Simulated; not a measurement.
# SiC: what strain does to the gap

Moissanite 3C (SiC) (space group F4̄3m, No. 216), a = 4.357 Å. The plane perpendicular to [001] was stretched or squeezed and the cell left free along [001], as in a thin film on a substrate; bands by the unnamed code with r²SCAN. The gap is that between the band edges, searched over the whole zone.

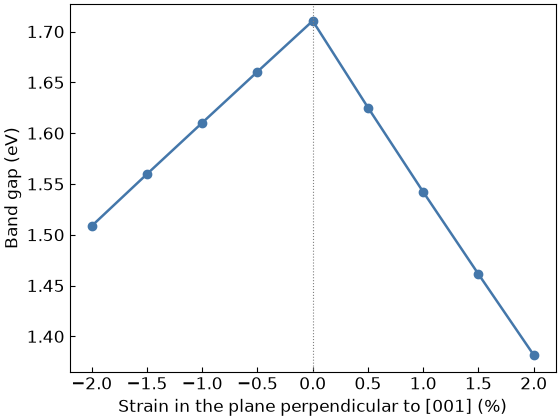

Strain of either sign narrows the gap from its 1.71 eV at rest: compression by 100 meV per percent, stretching by 171 meV per percent, taken from the steps next to rest. The kink at zero comes from the cubic symmetry: levels that coincide at rest part under strain, and one of them always moves into the gap. r²SCAN as a rule gives gaps that are too small; their change with strain is more reliable.

Values given without a source come from calculations.

Measured cost of this study's runs, whether or not they are used above (unnamed code, r2SCAN, SiC, 2 atoms, k-mesh 8×8×8, cutoff 500 eV), all on 4 threads of Intel Xeon Platinum 8559C (Emerald Rapids), shared host:

| run | dense mesh | runs | wall time |
| --- | --- | --- | --- |
| SCF | – | 21 | 0.58 to 1.6 s each |
| cell relaxation | – | 2 | 0.81 to 1.6 s each |
| SCF, dense-mesh levels and bands, from a saved state | 16×16×16 | 1 | 0.99 s |
| SCF and states at listed k-points, from a saved state | – | 17 | 0.65 to 1.9 s each |
| SCF, dense-mesh levels and bands, from a saved state | 12×12×12 | 8 | 1.2 to 1.3 s each |

Each time is that of one step. Some steps read the files of earlier runs, which need not all be listed here.
